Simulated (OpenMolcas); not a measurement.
Cu³⁺: multiconfigurational calculation

Cu³⁺, among 6 point charges of −2.2 e at 1.81 Å, tetragonal octahedron (D4h), axial distortion 1.08, whose field is part of the energies. Computed at this level: state-averaged SS-CASPT2, IPEA shift 0.25, imaginary shift 0.1 hartree, closed shells 3s 3p correlated, active space 8 electrons in the shell 3d, basis ANO-RCC-VDZP, DKH2 scalar Hamiltonian, spin-orbit coupling by RASSI with atomic mean-field integrals (OpenMolcas).

## Input file
```
&GATEWAY
Coord
1

Cu 0.0 0.0 0.0
Basis=ANO-RCC-VDZP
Group=XYZ
NoMove
AngMom=0.0 0.0 0.0
AMFI
XField
3 Angstrom 0
1.810000 0.000000 0.000000 -2.200000
0.000000 1.810000 0.000000 -2.200000
0.000000 0.000000 1.954800 -2.200000
&SEWARD
&RASSCF
FileOrb=start.orb
Symmetry=1
Spin=3
nActEl=8 0 0
Inactive=3 6
Ras2=5 0
CIRoot=10 10 1
SDav=10
CIMx=300
Iter=120 100
PrWF=0.3
OrbListing=Nothing
MaxOrb=0
>>> COPY $Project.JobIph JOB001
&RASSCF
FileOrb=start.orb
Symmetry=1
Spin=1
nActEl=8 0 0
Inactive=3 6
Ras2=5 0
CIRoot=15 15 1
SDav=15
CIMx=300
Iter=120 100
PrWF=0.3
OrbListing=Nothing
MaxOrb=0
>>> COPY $Project.JobIph JOB002
&RASSI
NrOfJobIphs=2 10 15
1 2 3 4 5 6 7 8 9 10
1 2 3 4 5 6 7 8 9 10 11 12 13 14 15
IphNames
JOB001
JOB002
EJob
SpinOrbit
DIPRint=1.0
SOCoupling=1000.0
Subsets=2
Property=9
'ANGMOM' 1 'ANGMOM' 2 'ANGMOM' 3 'MLTPL  1' 1 'MLTPL  1' 2 'MLTPL  1' 3
'AMFI' 1 'AMFI' 2 'AMFI' 3
SOProperty=3
'ANGMOM' 1 'ANGMOM' 2 'ANGMOM' 3
>>> COPY JOB001 $Project.JobIph
&CASPT2
Multistate=10 1 2 3 4 5 6 7 8 9 10
NoMult
Frozen=2 3
IPEA=0.25
Imaginary=0.1
MaxIter=60
WThr=0.0 0.3 0.05
PrWF=0.5
NoMix
>>> COPY JOB002 $Project.JobIph
&CASPT2
Multistate=15 1 2 3 4 5 6 7 8 9 10 11 12 13 14 15
NoMult
Frozen=2 3
IPEA=0.25
Imaginary=0.1
MaxIter=60
WThr=0.0 0.3 0.05
PrWF=0.5
NoMix
```

The file start.orb holds starting orbitals from an earlier step. A driver script formed the levels outside the program, from RASSI's spin-orbit matrix and the CASPT2 energies (for multi-state variants, the effective Hamiltonian), averaged over the components of each term or state. The log and the time are those of the CASPT2 step.

Hardware: 1 CPU thread, shared host.

Run as:
```bash
OMP_NUM_THREADS=1 MOLCAS_MEM=1689 MOLCAS_PROJECT=a pymolcas a.inp > a.log  # once for each step of the input, in one work folder
```

## Output (extracts)
```
--- CASPT2 ---
Orbital specifications:
      -----------------------

      Symmetry species                           1   2
                                                ag  au
      Frozen orbitals                            2   3
      Inactive orbitals                          1   3
      Active orbitals                            5   0
      Secondary orbitals                         7  13
      Deleted orbitals                           0   0
      Number of basis functions                 15  19
Type of calculation                        SS-CASPT2
      Fock operator                              state-specific
      IPEA shift                                 0.25
      Real shift                                 0.00
      Imaginary shift                            0.10
      The input orbitals will be transformed to quasi-canonical
Reference energy:       -1662.2351019884
      E2 (Non-variational):      -0.4203633170
      Shift correction:          -0.0000727488
      E2 (Variational):          -0.4204360657
      Total energy:           -1662.6555380541
      Residual norm:              0.0000009803
      Reference weight:           0.94931
      Contributions to the CASPT2 correlation energy
      Active & Virtual Only:         -0.2045847878
      One Inactive Excited:          -0.1664895708
      Two Inactive Excited:          -0.0492889584
Reference energy:       -1662.2175350076
      E2 (Non-variational):      -0.4178696882
      Shift correction:          -0.0000789674
      E2 (Variational):          -0.4179486555
      Total energy:           -1662.6354836631
      Residual norm:              0.0000004695
      Reference weight:           0.94982
      Contributions to the CASPT2 correlation energy
      Active & Virtual Only:         -0.2027726085
      One Inactive Excited:          -0.1658077181
      Two Inactive Excited:          -0.0492893615
::    CASPT2 Root  1     Total energy:  -1662.65553805
::    CASPT2 Root  2     Total energy:  -1662.63548366
::    CASPT2 Root  3     Total energy:  -1662.63548366
::    CASPT2 Root  4     Total energy:  -1662.63062824
::    CASPT2 Root  5     Total energy:  -1662.62068379
::    CASPT2 Root  6     Total energy:  -1662.61604334
::    CASPT2 Root  7     Total energy:  -1662.61604334
::    CASPT2 Root  8     Total energy:  -1662.54996906
::    CASPT2 Root  9     Total energy:  -1662.53788173
::    CASPT2 Root 10     Total energy:  -1662.53788173
--- CASPT2 ---
Orbital specifications:
      -----------------------

      Symmetry species                           1   2
                                                ag  au
      Frozen orbitals                            2   3
      Inactive orbitals                          1   3
      Active orbitals                            5   0
      Secondary orbitals                         7  13
      Deleted orbitals                           0   0
      Number of basis functions                 15  19
Type of calculation                        SS-CASPT2
      Fock operator                              state-specific
      IPEA shift                                 0.25
      Real shift                                 0.00
      Imaginary shift                            0.10
      The input orbitals will be transformed to quasi-canonical
Reference energy:       -1662.1436830077
      E2 (Non-variational):      -0.4343003727
      Shift correction:          -0.0000857203
      E2 (Variational):          -0.4343860930
      Total energy:           -1662.5780691007
      Residual norm:              0.0000005955
      Reference weight:           0.94693
      Contributions to the CASPT2 correlation energy
      Active & Virtual Only:         -0.2098874230
      One Inactive Excited:          -0.1680355738
      Two Inactive Excited:          -0.0563773759
Reference energy:       -1662.1389147138
      E2 (Non-variational):      -0.4337950469
      Shift correction:          -0.0000748219
      E2 (Variational):          -0.4338698688
      Total energy:           -1662.5727845826
      Residual norm:              0.0000004216
      Reference weight:           0.94705
      Contributions to the CASPT2 correlation energy
      Active & Virtual Only:         -0.2094243724
      One Inactive Excited:          -0.1679541818
      Two Inactive Excited:          -0.0564164927
::    CASPT2 Root  1     Total energy:  -1662.57806910
::    CASPT2 Root  2     Total energy:  -1662.57278458
::    CASPT2 Root  3     Total energy:  -1662.56245747
::    CASPT2 Root  4     Total energy:  -1662.56245747
::    CASPT2 Root  5     Total energy:  -1662.55539299
::    CASPT2 Root  6     Total energy:  -1662.52551291
::    CASPT2 Root  7     Total energy:  -1662.52321546
::    CASPT2 Root  8     Total energy:  -1662.51048065
::    CASPT2 Root  9     Total energy:  -1662.51048065
::    CASPT2 Root 10     Total energy:  -1662.50518197
::    CASPT2 Root 11     Total energy:  -1662.49911375
::    CASPT2 Root 12     Total energy:  -1662.49911376
::    CASPT2 Root 13     Total energy:  -1662.49888610
::    CASPT2 Root 14     Total energy:  -1662.49640537
::    CASPT2 Root 15     Total energy:  -1662.35315555
```

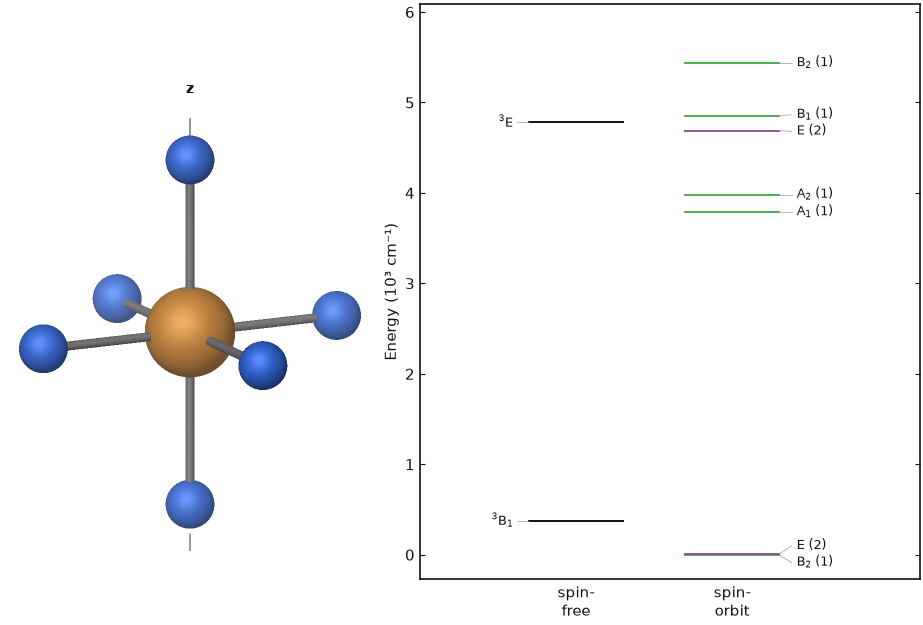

Fig. 1: Cu³⁺ (3d⁸) among 6 point charges of −2.2 e at 1.81 Å, arranged as: tetragonal octahedron (D4h), axial distortion 1.08, with its levels. Labels give the representation in O, Td, D4 or D3 as the site allows (double group for half-integer spin) where it could be assigned and, in brackets, the degeneracy; spin-free states, where drawn, share the zero of the spin-orbit levels. The ground level is B₂, non-degenerate, 100 % from states of spin multiplicity 3. The next level lies at 9.3 cm⁻¹ (E). The lowest spin-free state is ³B₁, from the free-ion F term; of the same spin there follows at 4,400 cm⁻¹ (³E) above it.

## Key numbers

| quantity | value |
| --- | --- |
| outcome | converged |
| energy of the lowest spin-free term | −1662.65554 hartree |
| energy of the lowest spin-orbit level | −1662.65726 hartree |
| CASPT2 correlation energy | −0.4204 hartree |
| largest spread among components of a term | 0.0 cm⁻¹ |
| lowest reference weight | 0.942 |
| wall time | 1.8 s |

## Remarks

To bear in mind: point charges lack covalency, field too small at true ligand charges.
